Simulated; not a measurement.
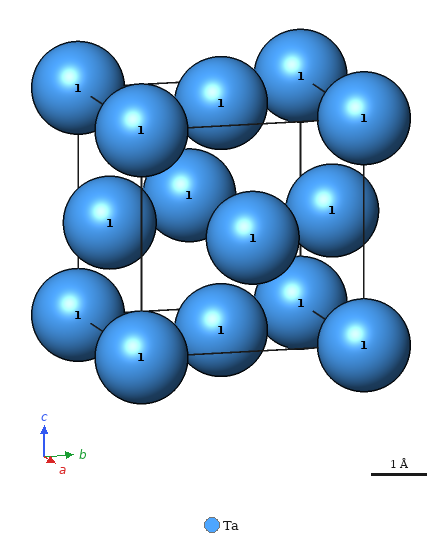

**Figure 1.** The structure as given in the input (spheres-only view of the cell 4 times as large as that of the calculation, set on its symmetry axes, seen slightly off an axis; atoms are numbered from 1 in the order of the input). An atom can appear more than once, as a periodic image.

# Run report: Ta, single-point calculation

Ta (Fm-3m, 1 atom in the cell), computed with DFT PBE+D3(BJ), scalar-relativistic, plane waves, PAW, PAW set soft_1, no spin polarisation.

The structure derives from an entry of the Crystallography Open Database. Figures and captions count atoms from 1; the log counts them from 0 in places.

### Input file
```yaml
crystal:
  lattice:
    - [0.0, 2.11, 2.11]
    - [2.11, 0.0, 2.11]
    - [2.11, 2.11, 0.0]
  atoms:
    - { symbol: Ta, position: [0.0, 0.0, 0.0] }
basis:
  ecutwfc: 420
kpoints:
  mp_grid: { grid: [8, 8, 8] }
hamiltonian:
  xc: pbe
  pseudopotentials: { kind: paw, paw: { folder: soft_1 } }
  dispersion: d3bj
scf:
  occupations: { method: gaussian, width: 0.1 }
output:
  forces: true
  stress: true
  eigenvalues: true
```

Hardware: 2 threads of Arm Neoverse V1, 24 GiB of memory available, shared host.

Launched with:
```bash
dft run input.yaml --threads 2 --pin off --max-ram 6144MiB --backend cpu --events-out ev --progress --plain --runs-dir out
```

### What the program printed
```
Engine: dft, aarch64-unknown-linux-gnu
Pseudopotentials: kind: paw
Pseudopotential: Ta, paw, valence charge 13, recommended cutoff 420 eV (normal), [file]
Functional definition: PBE
  parameter kappa = 0.804
  parameter beta = 0.06672455060314922
  exchange = pbe_x(kappa = kappa, mu = beta*pi^2/3)
  correlation = pbe_c(beta = beta)
Crystal: 1 atoms, lattice volume = 18.788 Å³
Basis set: ecut = 420 eV, 339 PW (Γ), exchange–correlation on 40×40×40 points (8 copies of the dense FFT grid, shifted against one another)
Bands: 11, of which v1, the nominal top of the filled ones, is band 7 counted from 1 (6 counted from 0)
Symmetry: 48 space group operations
Space group: Fm-3m (ITA 225), of the structure as read, at distance tolerance 2.7e-5 Å
k-points: 29 of 512
Non-local potential: Ta, projectors of the file, l = 0: 3, l = 1: 2, l = 2: 2, l = 3: 1
PAW form: soft (Blöchl's): semilocal exchange-correlation on the pseudo side does not see the compensation charge
PAW one-centre angular grid: Ta, 590 points (default); XC on 64 Gauss nodes
Initial density: superposition of atomic densities (chi_scale 0.1, normalization cell)
Initial wavefunctions: pseudopotential atomic-orbital guess
Functional: x = pbe(κ = 0.804, μ = 0.2195149727645171), c = pbe(β = 0.06672455060314922)
SCF iter   1: F=—  HF=-9933.761317 eV  |F-HF|=—  |Δ(HF+E_count)|=         —  Δρ=4.78e-2  dr2=4.28e-1  ethr=3.10e-3  ⟨swp⟩=4.9  Hψ=1645  notcnv=0
preconditioner: auto → none  [metal: Δε(μ)=0.182 eV  Ē_g=8.003 eV  σ=0.100 eV  W_gap=0.50  n_scr=0 (ndim 8)  ℏωp=19.2 eV  f_vac=0.000  D(μ)=1.91/eV (n_scr^D=26)]
SCF iter   2: F=—  HF=-9933.622403 eV  |F-HF|=—  |Δ(HF+E_count)|=   1.39e-1  Δρ=1.86e-2  dr2=3.79e-2  ethr=3.10e-3  ⟨swp⟩=2.7  Hψ=742  notcnv=0  defer=12
SCF iter   3: F=—  HF=-9933.617971 eV  |F-HF|=—  |Δ(HF+E_count)|=   4.43e-3  Δρ=4.72e-3  dr2=1.68e-3  ethr=2.91e-4  ⟨swp⟩=2.7  Hψ=471  notcnv=0  defer=12
SCF iter   4: F=—  HF=-9933.618106 eV  |F-HF|=—  |Δ(HF+E_count)|=   1.35e-4  Δρ=2.51e-4  dr2=3.32e-6  ethr=1.29e-5  ⟨swp⟩=1.0  Hψ=307  notcnv=0  defer=12
SCF iter   5: F=—  HF=-9933.618104 eV  |F-HF|=—  |Δ(HF+E_count)|=   2.06e-6  Δρ=3.35e-5  dr2=1.03e-7  ethr=7.69e-10  ⟨swp⟩=7.9  Hψ=1677  notcnv=0
SCF iter   6: F=-9933.618104 eV  HF=-9933.618104 eV  |F-HF|=8.37e-11  |Δ(HF+E_count)|=   4.44e-8  Δρ=2.49e-6  dr2=2.91e-10  ethr=7.69e-10  ⟨swp⟩=3.8  Hψ=851  notcnv=0
SCF 1 converged in 6 iterations: F = -9933.618104 eV  dr2 = 2.91e-10
  greatest PAW one-centre occupation: 0.999 electrons in one spin orbital (limit 2), on the Ta atom at site 0 (counted from 0), in its partial waves of l = 0
```

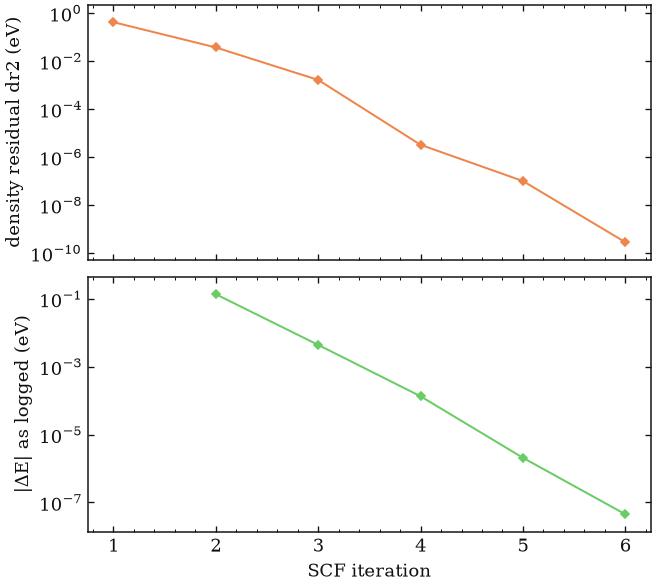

**Figure 2.** Convergence of the self-consistent field: density residual dr2 and size of the energy change against the SCF iteration. The residual falls at every step.

```
SCF converged after 6 iterations
Free energy (F): -9933.618104 eV
Harris-Foulkes:  -9933.618104 eV  (|F-HF|=8.37e-11)
Internal energy: -9933.607399 eV  (E = F + TS)
E sigma→0 (E₀):  -9933.612751 eV
Entropy (-TS):   -0.010705 eV (-10.705 meV/atom)
Fermi energy:    17.971503 eV
--- Per-component energies (eV) ---
  E_band       = -116.986149
  E_kinetic    = 391.591645
  E_local      = -570.975087  (includes V_loc(G=0)·N_el)
  E_nonlocal   = -11.001543
  E_hartree    = 204.629385
  E_xc         = -320.648485
  E_vxc        = -232.815650  (∫ρ·V_xc dr)
  E_paw        = -8304.596838  (= ΣΔE_a)
  E_vpaw       = -103.044275  (= ΣTr[D̂ρ^β])
  E_aug_tail   = 0.000093  (compensation charges beyond the density's cutoff)
  E_ewald      = -1321.972233
  E_disp       = -0.634335  (pairwise vdW)
  E_smearing   = -0.010705  (= −TS)
  E_closure    = 0.000000  (closes the sum)
  Σ components = -9933.618104   (vs F -9933.618104, Δ=0.00e0)
--- Forces (eV/Å), atoms counted from 1 ---
  atom   1  Ta     0.00000000     0.00000000    -0.00000000
  max |Σ_I F_I| component: 1.56e-31 eV/Å
--- Stress (GPa, compression-positive) ---
       -3.764593       0.000000       0.000000
        0.000000      -3.764593       0.000000
        0.000000      -0.000000      -3.764593
  P = ⅓ Tr σ = -3.7646 GPa (-37.646 kbar)
--- Band table (eV; the first three rows and the last of 29) ---
  k-point 0: bands = ["-49.6127", "-15.5908", "-15.5908", "-15.5908", "9.8719", "18.4366", "18.4366", "18.4366", "21.4337", "21.4337", "30.1045"]
  k-point 1: bands = ["-49.5999", "-15.7490", "-15.6110", "-15.6110", "10.4786", "17.9556", "18.6971", "18.6971", "21.2055", "21.2055", "31.2543"]
  k-point 2: bands = ["-49.5688", "-16.1170", "-15.6593", "-15.6593", "11.9545", "17.2958", "18.8390", "18.8390", "21.4785", "21.4785", "30.2502"]
  k-point 28: bands = ["-49.4955", "-16.2574", "-16.2574", "-15.9726", "15.2318", "16.8301", "16.8301", "19.9563", "24.4685", "27.7428", "28.2342"]
```

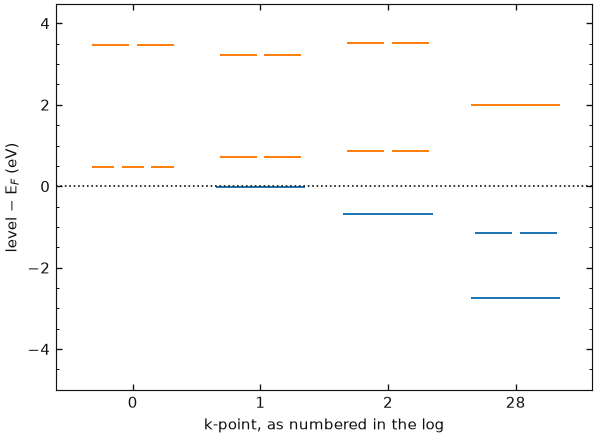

**Figure 3.** Kohn–Sham levels near the Fermi level (dotted) at the few k-points that the log prints; levels within 0.02 eV of each other stand side by side. The system is metallic on the full mesh.

### Key numbers

```csv
quantity,value
outcome,converged
space group (tolerance 0.01 Å),Fm-3m (225)
electrons treated,13
free energy,−9933.6181 eV
Fermi energy,17.972 eV
gap on the k-point mesh,none (metallic)
pressure,−3.76 GPa
largest force (length of the vector),under 0.001 eV/Å
peak memory,0.25 GiB
```

### Notes

Spin–orbit coupling is left out, which matters for Ta.
